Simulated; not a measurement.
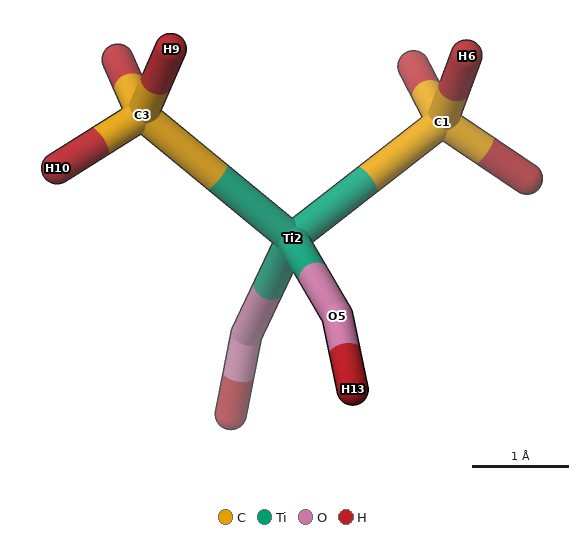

*The structure as given in the input (stick view, seen at a tilt; atoms are numbered from 1 in the order of the input). Sticks mark near contacts.*

Bond lengths as drawn: C–H 1.09 Å, C–Ti 2.07 Å, H–O 0.95 Å and O–Ti 1.78 Å.

C₂H₈O₂Ti: molecular dynamics

The run: molecular dynamics of C₂H₈O₂Ti, SMILES [CH3][Ti]([CH3])([OH])[OH]. Method and program: RKS r2SCAN-d3bjatm/def2-SVP.

The geometry comes from this level: PBE0-D4/def2-TZVP. Figures and captions count atoms from 1; the log counts them from 0 in places.

The input:
```yaml
crystal:
  periodic: [false, false, false]
  atoms:
    - {symbol: C, position_ang: [-1.717966, 0.571491, 0.153102]}
    - {symbol: Ti, position_ang: [0.179255, 0.000548, -0.440990]}
    - {symbol: C, position_ang: [1.139357, -0.586700, 1.294437]}
    - {symbol: O, position_ang: [0.020718, -1.426163, -1.491134]}
    - {symbol: O, position_ang: [1.014152, 1.438976, -1.071440]}
    - {symbol: H, position_ang: [-1.644111, 1.394924, 0.870614]}
    - {symbol: H, position_ang: [-2.310483, 0.903601, -0.704986]}
    - {symbol: H, position_ang: [-2.224505, -0.276789, 0.624426]}
    - {symbol: H, position_ang: [1.174238, 0.253387, 1.995399]}
    - {symbol: H, position_ang: [2.162652, -0.911251, 1.081784]}
    - {symbol: H, position_ang: [0.593250, -1.418378, 1.750946]}
    - {symbol: H, position_ang: [0.152380, -1.906885, -2.304192]}
    - {symbol: H, position_ang: [1.481465, 1.928641, -1.743268]}
basis:
  gaussian: {orbitals: def2-SVP}
hamiltonian: {xc: {name: r2SCAN}, dispersion: d3bjatm}
md: {timestep: 0.5 fs, n_steps: 30, ensemble: nvt_nose_hoover, temperature: 1000, initial_velocities: maxwell_boltzmann, seed: 679}
```

Hardware: 4 threads of Intel Xeon @ 2.50GHz, 15 GiB of memory available, shared host.

Command:
```bash
dft run in.yaml --threads 4 --pin off --events-out ev --progress --plain --max-ram 11315MiB
```

Output:
```
Functional definition: r2SCAN
  name "r2SCAN"
  cite "Furness, Kaplan, Ning, Perdew & Sun, J. Phys. Chem. Lett. 11, 8208 (2020) doi:10.1021/acs.jpclett.0c02405"
  cite "Furness, Kaplan, Ning, Perdew & Sun, J. Phys. Chem. Lett. 11, 9248 (2020) doi:10.1021/acs.jpclett.0c03077"
  parent r2scan
  parameter k0 = 0.174
  parameter k1 = 0.065
  parameter a1 = 4.9479
  exchange = r2scan_x(k0 = k0, k1 = k1, a1 = a1)
  correlation = r2scan_c
1446 factors; their error is unknown
mean field evaluation 1: about -29381.6516 eV, gradient 1.1e2 eV
mean field evaluation 2: about -28987.5763 eV, gradient 4.3e2 eV
mean field evaluation 4: about -29397.7126 eV, gradient 6.0e1 eV
mean field evaluation 8: about -29405.0206 eV, gradient 2.5e-1 eV
mean field evaluation 16: about -29404.9820 eV, gradient 9.8e-4 eV
mean field -29404.98197625 eV, -1080.6131562144 hartree, gradient 2.6e-5 eV, S^2 0.000000; 0 other end points of the search recorded, 0 dependent functions left out
the calculation of the forces begins
reference -29404.98200106 eV, -1080.6131571262 hartree; 29, 29 occupied and 98, 98 virtual orbitals, 1446 factors
md step     0: t =     0.00 fs  T =  1000.0 K  F+E_penalty+E_count = -29405.05574262 eV  E_kin = 1.421860 eV  conserved = -29403.63388263 eV  (31 SCF iters)
these checks for a lower state are left out or cut short: starts, cluster_reference, orbital_swaps, neighbouring_geometries, increment
1446 factors; their error is unknown
mean field -29404.94060302 eV, -1080.6116357763 hartree, gradient 2.0e-5 eV, S^2 0.000000; 0 other end points of the search recorded, 0 dependent functions left out
the calculation of the forces begins
reference -29404.94062802 eV, -1080.6116366953 hartree; 29, 29 occupied and 98, 98 virtual orbitals, 1446 factors
md step     1: t =     0.50 fs  T =   971.6 K  F+E_penalty+E_count = -29405.01434540 eV  E_kin = 1.381517 eV  conserved = -29403.63282894 eV  (35 SCF iters)
[... from here on the SCF iterations and repeated set-up lines of each step are left out, up to the last step ...]
md step     2: t =     1.00 fs  T =   913.8 K  F+E_penalty+E_count = -29404.92978058 eV  E_kin = 1.299225 eV  conserved = -29403.63055830 eV  (35 SCF iters)
md step     3: t =     1.50 fs  T =   850.0 K  F+E_penalty+E_count = -29404.83684167 eV  E_kin = 1.208575 eV  conserved = -29403.62827736 eV  (35 SCF iters)
md step     4: t =     2.00 fs  T =   804.2 K  F+E_penalty+E_count = -29404.77055926 eV  E_kin = 1.143415 eV  conserved = -29403.62717049 eV  (35 SCF iters)
md step     5: t =     2.50 fs  T =   788.3 K  F+E_penalty+E_count = -29404.74838381 eV  E_kin = 1.120797 eV  conserved = -29403.62763883 eV  (34 SCF iters)
md step     6: t =     3.00 fs  T =   798.1 K  F+E_penalty+E_count = -29404.76388100 eV  E_kin = 1.134800 eV  conserved = -29403.62917117 eV  (34 SCF iters)
md step     7: t =     3.50 fs  T =   818.1 K  F+E_penalty+E_count = -29404.79396182 eV  E_kin = 1.163223 eV  conserved = -29403.63087926 eV  (35 SCF iters)
md step     8: t =     4.00 fs  T =   830.1 K  F+E_penalty+E_count = -29404.81217642 eV  E_kin = 1.180306 eV  conserved = -29403.63207194 eV  (34 SCF iters)
md step     9: t =     4.50 fs  T =   821.1 K  F+E_penalty+E_count = -29404.79963786 eV  E_kin = 1.167482 eV  conserved = -29403.63242972 eV  (35 SCF iters)
md step    10: t =     5.00 fs  T =   787.0 K  F+E_penalty+E_count = -29404.75053523 eV  E_kin = 1.119003 eV  conserved = -29403.63188708 eV  (34 SCF iters)
md step    11: t =     5.50 fs  T =   733.8 K  F+E_penalty+E_count = -29404.67342220 eV  E_kin = 1.043296 eV  conserved = -29403.63056851 eV  (35 SCF iters)
md step    12: t =     6.00 fs  T =   675.6 K  F+E_penalty+E_count = -29404.58896795 eV  E_kin = 0.960582 eV  conserved = -29403.62892280 eV  (35 SCF iters)
md step    13: t =     6.50 fs  T =   629.7 K  F+E_penalty+E_count = -29404.52251825 eV  E_kin = 0.895404 eV  conserved = -29403.62775438 eV  (35 SCF iters)
md step    14: t =     7.00 fs  T =   608.2 K  F+E_penalty+E_count = -29404.49175047 eV  E_kin = 0.864757 eV  conserved = -29403.62774664 eV  (35 SCF iters)
md step    15: t =     7.50 fs  T =   611.0 K  F+E_penalty+E_count = -29404.49666614 eV  E_kin = 0.868743 eV  conserved = -29403.62880564 eV  (35 SCF iters)
md step    16: t =     8.00 fs  T =   627.3 K  F+E_penalty+E_count = -29404.52102751 eV  E_kin = 0.891950 eV  conserved = -29403.63010742 eV  (34 SCF iters)
md step    17: t =     8.50 fs  T =   643.4 K  F+E_penalty+E_count = -29404.54449058 eV  E_kin = 0.914849 eV  conserved = -29403.63084058 eV  (34 SCF iters)
md step    18: t =     9.00 fs  T =   651.0 K  F+E_penalty+E_count = -29404.55494406 eV  E_kin = 0.925564 eV  conserved = -29403.63076755 eV  (34 SCF iters)
md step    19: t =     9.50 fs  T =   649.8 K  F+E_penalty+E_count = -29404.55253386 eV  E_kin = 0.923890 eV  conserved = -29403.63023726 eV  (35 SCF iters)
md step    20: t =    10.00 fs  T =   644.7 K  F+E_penalty+E_count = -29404.54472279 eV  E_kin = 0.916681 eV  conserved = -29403.62985565 eV  (34 SCF iters)
md step    21: t =    10.50 fs  T =   639.6 K  F+E_penalty+E_count = -29404.53736046 eV  E_kin = 0.909409 eV  conserved = -29403.63000084 eV  (34 SCF iters)
md step    22: t =    11.00 fs  T =   633.6 K  F+E_penalty+E_count = -29404.52904234 eV  E_kin = 0.900849 eV  conserved = -29403.63049339 eV  (35 SCF iters)
md step    23: t =    11.50 fs  T =   622.6 K  F+E_penalty+E_count = -29404.51346447 eV  E_kin = 0.885234 eV  conserved = -29403.63079335 eV  (35 SCF iters)
md step    24: t =    12.00 fs  T =   604.3 K  F+E_penalty+E_count = -29404.48695897 eV  E_kin = 0.859228 eV  conserved = -29403.63056781 eV  (34 SCF iters)
md step    25: t =    12.50 fs  T =   581.2 K  F+E_penalty+E_count = -29404.45325423 eV  E_kin = 0.826367 eV  conserved = -29403.63000526 eV  (35 SCF iters)
md step    26: t =    13.00 fs  T =   559.0 K  F+E_penalty+E_count = -29404.42094210 eV  E_kin = 0.794777 eV  conserved = -29403.62957025 eV  (34 SCF iters)
md step    27: t =    13.50 fs  T =   542.4 K  F+E_penalty+E_count = -29404.39699472 eV  E_kin = 0.771195 eV  conserved = -29403.62950020 eV  (36 SCF iters)
md step    28: t =    14.00 fs  T =   532.9 K  F+E_penalty+E_count = -29404.38332212 eV  E_kin = 0.757719 eV  conserved = -29403.62960895 eV  (36 SCF iters)
md step    29: t =    14.50 fs  T =   530.1 K  F+E_penalty+E_count = -29404.37901765 eV  E_kin = 0.753696 eV  conserved = -29403.62964812 eV  (36 SCF iters)
these checks for a lower state are left out or cut short: starts, cluster_reference, orbital_swaps, neighbouring_geometries, increment
1446 factors; their error is unknown
mean field -29404.31028400 eV, -1080.5884719798 hartree, gradient 1.7e-5 eV, S^2 0.000000; 0 other end points of the search recorded, 0 dependent functions left out
the calculation of the forces begins
reference -29404.31031616 eV, -1080.5884731614 hartree; 29, 29 occupied and 98, 98 virtual orbitals, 1446 factors
1446 factors; their error is unknown
mean field evaluation 256: about -28936.5649 eV, gradient 4.2e2 eV
mean field -29404.31028400 eV, -1080.5884719798 hartree, gradient 1.7e-5 eV, S^2 0.000000; 1 other end points of the search recorded, 0 dependent functions left out
the calculation of the forces begins
reference -29404.31031616 eV, -1080.5884731614 hartree; 29, 29 occupied and 98, 98 virtual orbitals, 1446 factors
md step    30: t =    15.00 fs  T =   533.3 K  F+E_penalty+E_count = -29404.38334303 eV  E_kin = 0.758251 eV  conserved = -29403.62975650 eV  (34 SCF iters)
```

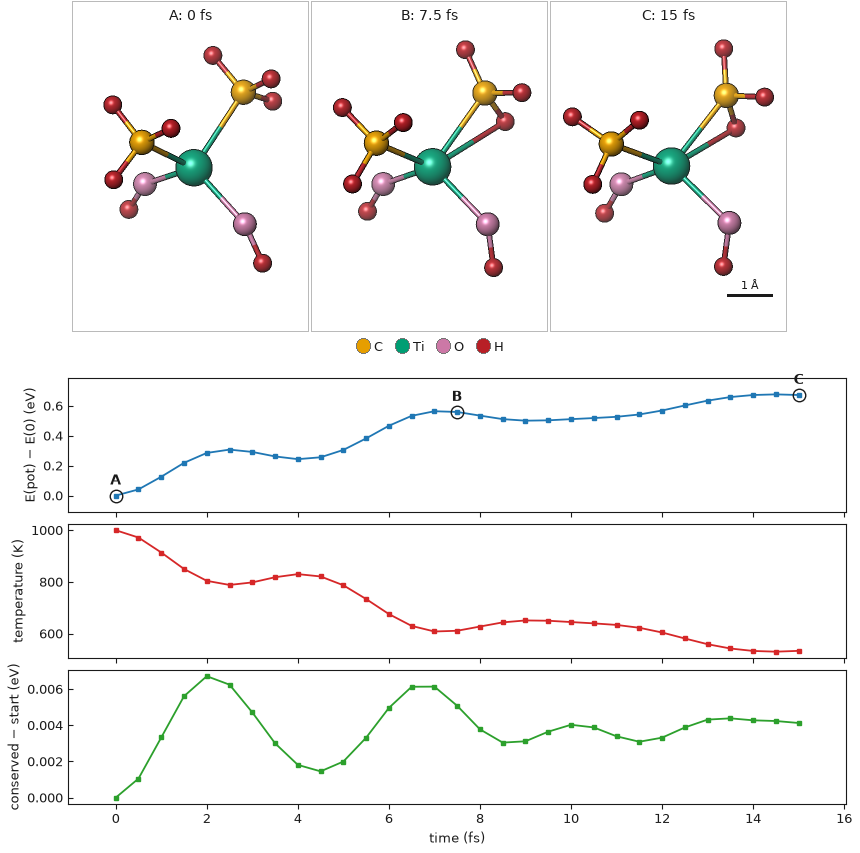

*Frames of the molecular dynamics (ball-and-stick, seen at a tilt) above the curves, on which the letters mark them.*

The trajectory kept here has 31 frames over 15 fs. The temperature starts at 1000 K, ranges from 530 to 1000 K and averages 600 K over the second half. The potential energy ends 0.672 eV above its first value. The conserved quantity stays within 0.0067 eV. After an unweighted best fit of the last frame on the first, the root-mean-square displacement is 0.36 Å, and H8 has moved furthest (0.68 Å).

```
Total energy: -29404.38337518 eV, -1080.5911580311 hartree
Atom 0 at    -1.701029     0.673618     0.108403 Å, force    -0.334604    -0.245294    -0.961385 eV/Å
Atom 1 at     0.151353    -0.015956    -0.415329 Å, force     1.014618     0.948750     0.793098 eV/Å
Atom 2 at     1.244213    -0.748806     1.305062 Å, force    -1.003676    -0.182682    -1.311430 eV/Å
Atom 3 at     0.079259    -1.438442    -1.448530 Å, force    -0.933373     1.242083     1.923458 eV/Å
Atom 4 at     0.900098     1.559507    -1.102373 Å, force     0.757403    -1.651244    -1.101183 eV/Å
Atom 5 at    -1.566638     1.711807     0.453618 Å, force     0.172115     0.124485    -0.174549 eV/Å
Atom 6 at    -1.775493     0.678268    -1.048874 Å, force    -0.470852     0.368130     1.040072 eV/Å
Atom 7 at    -2.659500     0.306108     0.533279 Å, force     0.528238    -0.288492    -0.206324 eV/Å
Atom 8 at     1.050449    -0.011709     2.066329 Å, force     0.007606     0.515485     0.805544 eV/Å
Atom 9 at     2.296398    -0.824614     1.076930 Å, force     0.886780     0.245218    -0.178910 eV/Å
Atom 10 at     0.937664    -1.757363     1.622260 Å, force    -0.344940     0.074627     0.020053 eV/Å
Atom 11 at     0.361667    -1.863939    -2.212107 Å, force     0.821120    -1.355674    -2.262049 eV/Å
Atom 12 at     1.495160     1.508962    -1.918523 Å, force    -1.100433     0.204608     1.613604 eV/Å
Dipole moment:     0.163922    -0.166367    -0.595253 e Å
```

Trajectory as extended XYZ (Å, eV, eV/Å), 8 of the 31 frames kept, from step=0 to step=30:
```
13
Properties=species:S:1:pos:R:3:forces:R:3 step=0 time_fs=0.0 energy=-29405.05574 temperature=1000.0
C    -1.7180    0.5715    0.1531    0.2329  -0.0689  -0.0821
Ti    0.1793    0.0005   -0.4410    0.0770   0.0014  -0.1915
C     1.1394   -0.5867    1.2944   -0.1116   0.0709  -0.2196
O     0.0207   -1.4262   -1.4911   -0.0358   0.3892   0.4824
O     1.0142    1.4390   -1.0714   -0.3071  -0.3946   0.3679
H    -1.6441    1.3949    0.8706    0.0448   0.2426   0.2058
H    -2.3105    0.9036   -0.7050   -0.1713   0.0976  -0.2592
H    -2.2245   -0.2768    0.6244   -0.1306  -0.2625   0.1314
H     1.1742    0.2534    1.9954    0.0019   0.2602   0.1884
H     2.1627   -0.9113    1.0818    0.3036  -0.0953  -0.0695
H     0.5933   -1.4184    1.7509   -0.1736  -0.2448   0.1146
H     0.1524   -1.9069   -2.3042    0.0622  -0.2079  -0.3650
H     1.4815    1.9286   -1.7433    0.2074   0.2120  -0.3036
13
Properties=species:S:1:pos:R:3:forces:R:3 step=4 time_fs=2.0 energy=-29404.77056 temperature=804.2
C    -1.7201    0.5836    0.1572   -0.2175  -0.7463  -1.8153
Ti    0.1736   -0.0041   -0.4384    0.4164   0.4888  -0.0455
C     1.1553   -0.6105    1.2921   -1.9686  -0.4726  -0.6147
O     0.0286   -1.4254   -1.4807    0.3070  -1.0399  -1.8661
O     1.0031    1.4635   -1.0788   -1.3958  -1.4914   1.7663
H    -1.6130    1.4522    0.7675    0.0235   0.9531   0.9460
H    -2.2049    0.9147   -0.8174    0.2150  -0.4013   0.8469
H    -2.2875   -0.2366    0.6320   -0.0225   0.2090  -0.0352
H     1.1835    0.1631    2.0070   -0.1525   1.6482   1.1919
H     2.1552   -0.8585    1.1226    2.1836  -0.7879  -0.5930
H     0.6382   -1.4498    1.7729   -0.1160  -0.3220  -0.1035
H     0.1896   -1.9248   -2.3420   -0.3382   1.0702   1.8476
H     1.4798    1.8658   -1.7654    1.0655   0.8921  -1.5253
13
Properties=species:S:1:pos:R:3:forces:R:3 step=9 time_fs=4.5 energy=-29404.79964 temperature=821.1
C    -1.7234    0.5962    0.1547    0.1647   0.4620  -1.5507
Ti    0.1670   -0.0094   -0.4351    0.6959   0.9243   0.1649
C     1.1678   -0.6418    1.2871   -0.0380   0.1511   0.5299
O     0.0394   -1.4274   -1.4732    0.0124  -0.3042  -0.6041
O     0.9855    1.4899   -1.0835    0.2241  -0.4721  -0.6761
H    -1.5746    1.5634    0.6820   -0.2558  -0.4427   0.2623
H    -2.0639    0.9070   -0.9120   -0.0003  -0.6201   1.3654
H    -2.3667   -0.1739    0.6388    0.1299   0.5966  -0.2252
H     1.1863    0.1269    2.0745   -0.2871   0.5031  -0.0353
H     2.2431   -0.8297    1.1454    0.0778  -0.3782  -0.3345
H     0.6895   -1.5050    1.7934    0.1075  -0.1290  -0.4026
H     0.2200   -1.8979   -2.3034   -0.0923   0.2032   0.4314
H     1.5181    1.8216   -1.8506   -0.7386  -0.4941   1.0745
13
Properties=species:S:1:pos:R:3:forces:R:3 step=13 time_fs=6.5 energy=-29404.52252 temperature=629.7
C    -1.7255    0.6075    0.1470    0.8928   1.3261  -0.5709
Ti    0.1623   -0.0128   -0.4324    0.8798   1.1666   0.3704
C     1.1770   -0.6666    1.2846    1.5700   0.8699   1.4795
O     0.0481   -1.4299   -1.4689   -0.6765   1.2132   2.0592
O     0.9715    1.5094   -1.0883    0.4942  -0.6367  -1.1230
H    -1.5536    1.6395    0.6284   -0.4328  -1.4328  -0.1315
H    -1.9508    0.8756   -0.9326   -0.4856  -0.4118   0.6850
H    -2.4254   -0.1000    0.6354    0.0787   0.4946  -0.2312
H     1.1770    0.1247    2.1323   -0.2490  -0.6304  -1.2200
H     2.3265   -0.8251    1.1478   -1.7192  -0.0640  -0.0976
H     0.7342   -1.5553    1.7937    0.1843   0.0426  -0.5060
H     0.2409   -1.8667   -2.2532    0.5667  -1.3727  -2.3230
H     1.5266    1.7725   -1.8866   -1.1034  -0.5647   1.6091
13
Properties=species:S:1:pos:R:3:forces:R:3 step=17 time_fs=8.5 energy=-29404.54449 temperature=643.4
C    -1.7248    0.6228    0.1376    1.3228   1.0400   0.4429
Ti    0.1583   -0.0152   -0.4293    1.0424   1.3401   0.6299
C     1.1908   -0.6887    1.2866    1.6213   1.0340   1.4172
O     0.0553   -1.4302   -1.4607   -0.2299   0.0102  -0.0358
O     0.9584    1.5272   -1.0954   -0.8094  -1.4341   0.7181
H    -1.5486    1.6645    0.5713   -0.3633  -1.1906  -0.0147
H    -1.8561    0.8287   -0.9291   -0.8830  -0.0754  -0.5991
H    -2.4813   -0.0077    0.6234   -0.0516   0.2015  -0.1736
H     1.1582    0.1012    2.1466   -0.1630  -0.8154  -1.3476
H     2.3493   -0.8236    1.1459   -1.8382   0.0133  -0.0684
H     0.7855   -1.6045    1.7751    0.0947   0.0785  -0.4608
H     0.2791   -1.8780   -2.2739    0.0878  -0.2557  -0.3191
H     1.4980    1.7039   -1.8682    0.1693   0.0537  -0.1891
13
Properties=species:S:1:pos:R:3:forces:R:3 step=21 time_fs=10.5 energy=-29404.53736 temperature=639.6
C    -1.7201    0.6411    0.1292    1.0261  -0.3538   0.3040
Ti    0.1552   -0.0166   -0.4258    1.1202   1.3667   0.8313
C     1.2094   -0.7077    1.2929    0.1733   0.5255   0.3806
O     0.0621   -1.4303   -1.4525    0.3917  -1.2507  -2.2576
O     0.9433    1.5416   -1.1007   -1.8209  -1.7497   2.1980
H    -1.5566    1.6479    0.5147   -0.0457   0.3167   0.4485
H    -1.7940    0.7783   -0.9456   -0.9485   0.0642  -0.9673
H    -2.5388    0.0925    0.6046   -0.0498  -0.0416  -0.1780
H     1.1330    0.0494    2.1126   -0.1421  -0.0541  -0.3681
H     2.3067   -0.8220    1.1407   -0.2678  -0.0422  -0.2554
H     0.8400   -1.6510    1.7391   -0.1102  -0.0016  -0.3216
H     0.3206   -1.8997   -2.3080   -0.5509   0.9444   1.8418
H     1.4760    1.6360   -1.8570    1.2245   0.2763  -1.6562
13
Properties=species:S:1:pos:R:3:forces:R:3 step=26 time_fs=13.0 energy=-29404.42094 temperature=559.0
C    -1.7099    0.6619    0.1194    0.1421  -1.6036  -1.0245
Ti    0.1525   -0.0169   -0.4204    1.0771   1.1706   0.8575
C     1.2324   -0.7296    1.3018   -2.1993  -0.6440  -1.2823
O     0.0716   -1.4342   -1.4490    0.0026  -0.3857  -0.8058
O     0.9194    1.5539   -1.1015    0.1628  -1.5503  -0.4322
H    -1.5677    1.6507    0.4685    0.2706   1.6020   0.5661
H    -1.7660    0.7187   -1.0081   -0.7298   0.1714   0.3509
H    -2.6115    0.2154    0.5708    0.2598  -0.1887  -0.2558
H     1.0927   -0.0104    2.0600   -0.2706   1.3101   1.3853
H     2.2545   -0.8226    1.1182    2.3853  -0.0577  -0.6169
H     0.9015   -1.7094    1.6775   -0.3251  -0.0366  -0.1247
H     0.3466   -1.8836   -2.2650   -0.1398   0.1434   0.4044
H     1.4962    1.5630   -1.9066   -0.6357   0.0691   0.9777
13
Properties=species:S:1:pos:R:3:forces:R:3 step=30 time_fs=15.0 energy=-29404.38334 temperature=533.3
C    -1.7010    0.6736    0.1084   -0.3346  -0.2453  -0.9614
Ti    0.1514   -0.0160   -0.4153    1.0146   0.9487   0.7931
C     1.2442   -0.7488    1.3051   -1.0037  -0.1827  -1.3114
O     0.0793   -1.4384   -1.4485   -0.9334   1.2421   1.9235
O     0.9001    1.5595   -1.1024    0.7574  -1.6512  -1.1012
H    -1.5666    1.7118    0.4536    0.1721   0.1245  -0.1745
H    -1.7755    0.6783   -1.0489   -0.4709   0.3681   1.0401
H    -2.6595    0.3061    0.5333    0.5282  -0.2885  -0.2063
H     1.0504   -0.0117    2.0663    0.0076   0.5155   0.8055
H     2.2964   -0.8246    1.0769    0.8868   0.2452  -0.1789
H     0.9377   -1.7574    1.6223   -0.3449   0.0746   0.0201
H     0.3617   -1.8639   -2.2121    0.8211  -1.3557  -2.2620
H     1.4952    1.5090   -1.9185   -1.1004   0.2046   1.6136
```

Key numbers:

- outcome: finished
- mean temperature over the second half: 600 K
- trajectory: 30 steps, 15 fs
- ensemble: nvt_nose_hoover
- temperature in the input: 1000 K
- time step: 0.5 fs
- potential energy (last step): −29404.3834 eV
- mean-field energy (last step): −29404.3103 eV
- dispersion energy (last step): −0.0731 eV
- SCF solution under orbital rotations (last step): stable
- largest force (length of the vector) (last step): 2.762 eV/Å
- dipole moment (last step): 3.07 D
- wall time: 84 s (CPU time 5.3 min)
- peak memory: 0.25 GiB

Notes:

So short a trajectory is not equilibrated. The temperature stays far from the 1000 K of the thermostat over the second half: the run isn't equilibrated.
